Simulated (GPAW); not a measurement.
Consider LiCuO2 (C2/m).

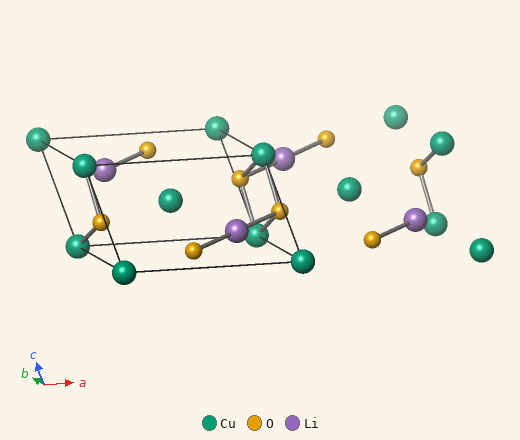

The structure (copper teal, oxygen orange, lithium purple). Bonds to atoms that aren't drawn are left out. 2×1×1 cells are drawn. Some periodic images of atoms are drawn too.

```cif
data_structure
_symmetry_space_group_name_H-M 'P 1'
_symmetry_Int_Tables_number 1
_cell_length_a 5.7058
_cell_length_b 4.9884
_cell_length_c 4.9884
_cell_angle_alpha 31.369
_cell_angle_beta 88.343
_cell_angle_gamma 88.343
_cell_volume 73.88
loop_
_atom_site_label
_atom_site_type_symbol
_atom_site_fract_x
_atom_site_fract_y
_atom_site_fract_z
_atom_site_occupancy
Cu1 Cu 0.00000 0.00000 0.00000 1
Cu2 Cu 0.50000 0.50000 0.50000 1
O3 O 0.44920 0.12607 0.12607 1
O4 O 0.94920 0.62607 0.62607 1
O5 O 0.05080 0.37393 0.37393 1
O6 O 0.55080 0.87393 0.87393 1
Li7 Li 0.75000 0.25000 0.25000 1
Li8 Li 0.25000 0.75000 0.75000 1
```

Absorber: atom 7, with 4 O at 2.11 Å and 2 O at 2.12 Å (distorted octahedral, site symmetry 2/m). Method: GPAW, LDA + U (Cu 5 eV), full core hole (charged cell), 24-atom cell with 6.3 Å between holes, 3×3×3 k points, dipole transitions, Gaussian full width 0.9 eV up to 4 eV, rising linearly to 3.5 eV at 25 eV.

Q: What does the Li K edge look like?

Main maxima up to 24 eV above the zero (height): 0.7 eV (0.21), 6.5 eV (2.03) and 8.5 eV (3.88). A K edge sees empty p states on the absorber. The total-energy difference plus the lowest empty eigenvalue puts the zero at 51.76 eV. The tabulated edge of the element is 54.7 eV. The functional and the charged cell's background leave an error in such absolute values: in the free atom LDA prices this hole 1.0 eV below PBE (computed apart), and PBE is itself good to a few eV.

The Li K spectrum (energy from the lowest empty level; intensity scaled to a mean of 1 over the first 20 eV; polarised curves are means over the symmetry-equivalent atoms):

| E (eV) | isotropic | ε ∥ x | ε ∥ y | ε ∥ z |
| --- | --- | --- | --- | --- |
| -2.0 | 0.00 | 0.00 | 0.00 | 0.00 |
| -0.5 | 0.01 | 0.02 | 0.01 | 0.01 |
| 1.0 | 0.18 | 0.12 | 0.27 | 0.14 |
| 2.5 | 0.00 | 0.00 | 0.00 | 0.00 |
| 4.0 | 0.01 | 0.00 | 0.00 | 0.01 |
| 5.5 | 0.85 | 0.37 | 1.03 | 1.15 |
| 7.0 | 1.88 | 0.94 | 2.95 | 1.76 |
| 8.5 | 3.88 | 4.45 | 3.47 | 3.73 |
| 10.0 | 2.05 | 3.11 | 0.61 | 2.44 |
| 11.5 | 1.32 | 2.10 | 0.53 | 1.33 |
| 13.0 | 0.80 | 0.73 | 1.15 | 0.52 |
| 14.5 | 0.76 | 0.45 | 1.40 | 0.43 |
| 16.0 | 0.68 | 0.26 | 1.31 | 0.47 |
| 17.5 | 0.45 | 0.27 | 0.63 | 0.46 |
| 19.0 | 0.32 | 0.25 | 0.24 | 0.48 |
| 20.5 | 0.35 | 0.30 | 0.22 | 0.53 |
| 22.0 | 0.39 | 0.40 | 0.26 | 0.51 |
| 23.5 | 0.40 | 0.45 | 0.30 | 0.44 |
| 25.0 | 0.41 | 0.49 | 0.30 | 0.44 |
| 26.5 | 0.40 | 0.43 | 0.33 | 0.43 |
| 28.0 | 0.40 | 0.34 | 0.44 | 0.43 |
| 29.5 | 0.43 | 0.31 | 0.55 | 0.44 |
| 31.0 | 0.44 | 0.37 | 0.55 | 0.39 |

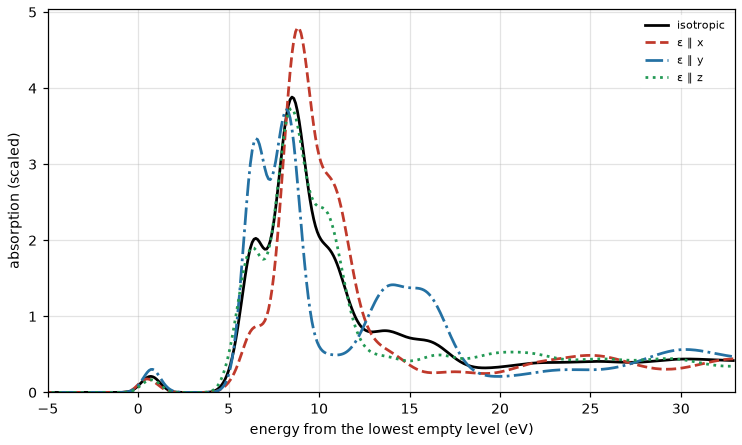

The Li K edge.

The hole lies in one spin channel, while the script sums the empty states of both and takes the lower zero; where the two channels are split, this blurs and shifts the curve. The starting moments shrank to 0.00 μB or less, so this is hardly a magnetic state. The holes are only 6.3 Å apart, so the shape is probably not converged with cell size; no larger cell was run here. The mesh is coarse (0.37 Å⁻¹ between points), so small maxima may be mesh ripples. Lifetime broadening is put in by hand, and intensities beyond about 20 eV depend on it and on the partial waves; weight that the partial waves miss at high energy is lost. The structure is a computed Materials Project entry and may be a hypothetical form.

Wall times of the underlying runs (GPAW, LDA+U, spin-polarised, LiCuO2, cutoff 500 eV), all on 4 MPI ranks of Arm Neoverse V2, shared host:

| run | atoms | k-mesh | spectrum's k-mesh | empty bands | core hole | wall time |
| --- | --- | --- | --- | --- | --- | --- |
| SCF | 8 | 3×7×7 | – | – | – | 56 s |
| core-level spectrum | 24 | 2×2×2 | 3×3×3 | 135 | FCH | 6.3 min |

[Banner, clock and machine lines of the logs are left out without a mark of their own.]

[Logs are printed without paths, hosts, clocks, repeated set-up lines and the standing remarks that a program may print on its own settings, such as how far it seeks lower states.]

[Hosts, paths, dates, database ids (printed as entryN), source tags and the programs' standing remarks are cut or masked in the printed files.]

[Lists of maxima count a maximum above −3 eV only where it reaches 4 % of the highest in the window and stands out from its surroundings by 2 % of it (1.5 % where it reaches 55 %); shoulders and weaker maxima are passed over, and of the rest the first, up to two pre-edge ones and the few strongest are named.]
